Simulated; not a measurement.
## AlNi: single-point calculation

- system: AlNi (2 atoms in the cell)
- method: DFT, PBEsol, dispersion d4, plane waves, PAW, no spin polarisation

The structure derives from a Materials Project entry. Figures and captions count atoms from 1; the log counts them from 0 in places.

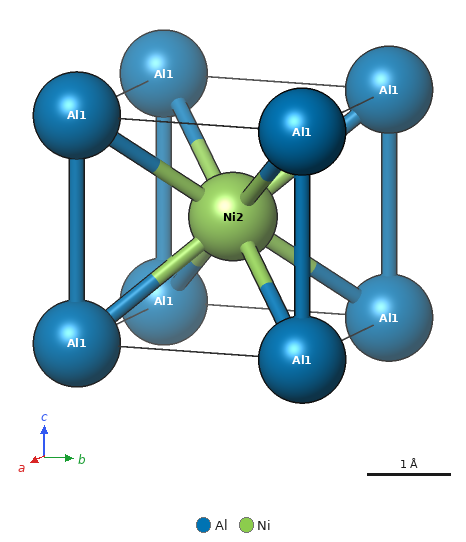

Fig. 1: The input geometry (ball-and-stick view of the cell of the calculation, seen slightly off an axis; atoms are numbered from 1 in the order of the input).

## Input file
```yaml
crystal:
  lattice:
    - [2.915777039, 0.0, 0.0]
    - [0.0, 2.915777039, 0.0]
    - [0.0, 0.0, 2.8003031918]
  atoms:
    - { symbol: Al, position: [0.0, 0.0, 0.0] }
    - { symbol: Ni, position: [0.5, 0.5, 0.5] }
basis:
  ecutwfc: 420
kpoints:
  mp_grid: { grid: [18, 18, 18] }
hamiltonian:
  xc: pbesol
  dispersion: d4
scf:
  occupations: { method: cold, width: 0.3 }
output:
  forces: true
  eigenvalues: true
  stress: true
```

Hardware: 1 thread of Intel Xeon @ 2.50GHz (Skylake/Cascade Lake), 32 GiB of memory available, shared host.

Command:
```bash
dft run input.yaml --threads 1 --pin off --max-ram 2560MiB --backend cpu --events-out ev --progress --plain --runs-dir out
```

## Log
```
Engine: dft, x86_64-unknown-linux-gnu
Pseudopotentials: kind: paw
Pseudopotential: Al, paw, valence charge 3, recommended cutoff 420 eV (normal), Al.paw
Pseudopotential: Ni, paw, valence charge 18, recommended cutoff 420 eV (normal), Ni.paw
Functional definition: PBEsol
  exchange = pbesol_x
  correlation = pbesol_c
Crystal: 2 atoms, lattice volume = 23.807 Å³
Basis set: ecut = 420 eV, 461 PW (Γ), exchange–correlation on 40×40×40 points (8 copies of the dense FFT grid, shifted against one another)
Bands: 15, of which v1, the nominal top of the filled ones, is band 11 counted from 1 (10 counted from 0)
Symmetry: 16 space group operations
Space group: P4/mmm (ITA 123), of the structure as read, at distance tolerance 2.9e-5 Å
k-points: 550 of 5832
Non-local potential: Al, projectors of the file, l = 0: 2, l = 1: 2, l = 2: 1
Non-local potential: Ni, projectors of the file, l = 0: 3, l = 1: 2, l = 2: 3, l = 3: 1
PAW form: soft (Blöchl's): semilocal exchange-correlation on the pseudo side does not see the compensation charge
PAW frozen core: Al, regenerated for the run's functional, and the local potential with it (the file was generated under x = pbe(κ = 0.804, μ = 0.2195149727645171), c = pbe(β = 0.06672455060314922))
PAW frozen core: Ni, regenerated for the run's functional, and the local potential with it (the file was generated under x = pbe(κ = 0.804, μ = 0.2195149727645171), c = pbe(β = 0.06672455060314922))
PAW one-centre angular grid: Al, 110 points (default); XC on 64 Gauss nodes
PAW one-centre angular grid: Ni, 590 points (default); XC on 64 Gauss nodes
Initial density: superposition of atomic densities (neutral atoms: chi_scale 0, normalization atom), corrected by the library's trained network
Initial wavefunctions: pseudopotential atomic-orbital guess
Functional: x = pbesol(κ = 0.804, μ = 0.12345679012345678), c = pbesol(β = 0.046)
SCF iter   1: F=—  HF=-6331.367566 eV  |F-HF|=—  |Δ(HF+E_count)|=         —  Δρ=1.76e-2  dr2=4.20e-2  ethr=1.77e-3  ⟨swp⟩=4.0  Hψ=36407  notcnv=0
preconditioner: auto → none  [metal: Δε(μ)=0.006 eV  Ē_g=9.625 eV  σ=0.300 eV  W_gap=0.01  n_scr=6 (ndim 8)  ℏωp=27.4 eV  f_vac=0.000  D(μ)=0.91/eV (n_scr^D=6)  sad-step TF]
SCF iter   2: F=—  HF=-6331.362312 eV  |F-HF|=—  |Δ(HF+E_count)|=   5.25e-3  S|Δr|=    0.00e0  Δρ=5.80e-3  dr2=5.14e-3  ethr=2.00e-4  ⟨swp⟩=1.0  Hψ=12650  notcnv=0
SCF iter   3: F=—  HF=-6331.361744 eV  |F-HF|=—  |Δ(HF+E_count)|=   5.68e-4  S|Δr|=    0.00e0  Δρ=8.79e-4  dr2=1.25e-4  ethr=2.45e-5  ⟨swp⟩=1.0  Hψ=8182  notcnv=0
SCF iter   4: F=—  HF=-6331.361724 eV  |F-HF|=—  |Δ(HF+E_count)|=   1.97e-5  S|Δr|=    0.00e0  Δρ=5.58e-5  dr2=2.29e-7  ethr=5.96e-7  ⟨swp⟩=1.3  Hψ=8941  notcnv=0
SCF iter   5: F=—  HF=-6331.361715 eV  |F-HF|=—  |Δ(HF+E_count)|=   9.15e-6  S|Δr|=    0.00e0  Δρ=1.79e-5  dr2=4.85e-8  ethr=4.76e-10  ⟨swp⟩=5.8  Hψ=37830  notcnv=0
SCF iter   6: F=-6331.361715 eV  HF=-6331.361715 eV  |F-HF|=1.19e-10  |Δ(HF+E_count)|=   5.68e-9  S|Δr|=    0.00e0  Δρ=1.47e-6  dr2=3.10e-10  ethr=2.31e-10  ⟨swp⟩=2.9  Hψ=25974  notcnv=0
SCF 1 converged in 6 iterations: F = -6331.361715 eV  dr2 = 3.10e-10
  greatest PAW one-centre occupation: 1.001 electrons in one spin orbital (limit 2), on the Ni atom at site 1 (counted from 0), in its partial waves of l = 1
SCF converged after 6 iterations
Stability not checked: this state was not tested for a lower state beside it, because cold or Methfessel-Paxton smearing, or corrected tetrahedra, fill the levels in a way that the test cannot read (fill_not_monotonic; see scf.lower_state_search)
Free energy (F): -6331.361715 eV
Harris-Foulkes:  -6331.361715 eV  (|F-HF|=1.19e-10)
Internal energy: -6331.373660 eV  (E = F + TS)
E sigma→0 (E₀):  -6331.365697 eV
Entropy (-TS):   0.011945 eV (5.973 meV/atom)
Fermi energy:    13.920505 eV
--- Per-component energies (eV) ---
  E_band       = -336.040846
  E_kinetic    = 311.573904
  E_local      = -4442.286298  (includes V_loc(G=0)·N_el)
  E_nonlocal   = 648.771598
  E_hartree    = 1909.870331
  E_xc         = -125.638811
  E_vxc        = -140.793489  (∫ρ·V_xc dr)
  E_paw        = -2052.878328  (= ΣΔE_a)
  E_vpaw       = -533.046181  (= ΣTr[D̂ρ^β])
  E_aug_tail   = 0.000438  (compensation charges beyond the density's cutoff)
  E_ewald      = -2580.491108
  E_disp       = -0.511814  (pairwise vdW)
  E_core_change = 0.216428  (= ΣΔE_core)
  E_smearing   = 0.011945  (= −TS)
  E_closure    = 0.000000  (closes the sum)
  Σ components = -6331.361715   (vs F -6331.361715, Δ=0.00e0)
--- Forces (eV/Å), atoms counted from 1 ---
  atom   1  Al    -0.00000000     0.00000000     0.00000000
  atom   2  Ni     0.00000000    -0.00000000    -0.00000000
  max |Σ_I F_I| component: 8.80e-29 eV/Å
--- Stress (GPa, compression-positive) ---
       -6.748704      -0.000000      -0.000000
       -0.000000      -6.748704      -0.000000
       -0.000000      -0.000000      -3.375128
  P = ⅓ Tr σ = -5.6242 GPa (-56.242 kbar)
--- Band table (eV; the first three rows and the last of 550) ---
  k-point 0: bands = ["-89.0741", "-49.6241", "-49.6241", "-49.6173", "2.7362", "10.6524", "10.6745", "12.3174", "12.4356", "12.4356", "18.9376", "18.9376", "20.4097", "21.8931", "22.1379"]
  k-point 1: bands = ["-89.0740", "-49.6240", "-49.6240", "-49.6183", "2.7964", "10.6679", "10.6772", "12.3209", "12.4049", "12.4049", "19.0191", "19.0191", "19.5963", "21.8993", "22.8052"]
  k-point 2: bands = ["-89.0738", "-49.6238", "-49.6238", "-49.6211", "2.9764", "10.6770", "10.7131", "12.3192", "12.3192", "12.3308", "18.2594", "19.2576", "19.2576", "21.9180", "23.7119"]
  k-point 549: bands = ["-89.0695", "-49.6461", "-49.6395", "-49.6395", "9.8034", "9.8034", "9.8108", "12.9113", "13.0043", "15.8533", "15.8533", "15.9294", "17.6789", "18.1434", "18.5738"]
```

## Results in brief

```json
{"quantity": "outcome", "value": "converged"}
{"quantity": "space group (tolerance 0.01 Å)", "value": "P4/mmm (123)"}
{"quantity": "electrons treated", "value": "21"}
{"quantity": "free energy", "value": "−6331.3617 eV"}
{"quantity": "Fermi energy", "value": "13.921 eV"}
{"quantity": "gap on the k-point mesh", "value": "none (metallic)"}
{"quantity": "pressure", "value": "−5.62 GPa"}
{"quantity": "largest force (length of the vector)", "value": "under 0.001 eV/Å"}
{"quantity": "wall time", "value": "11 s"}
{"quantity": "peak memory", "value": "0.5 GiB"}
```

## Remarks

Settings chosen away from the usual ones: scf.occupations.method set to cold (from gaussian); scf.occupations.width set to 0.3 (from 0.1); hamiltonian.dispersion set to d4. These settings are looser than, or depart from, a standard set-up, so the numbers are not reference values for this system. The run has no spin polarisation, so a magnetic state may lie lower.
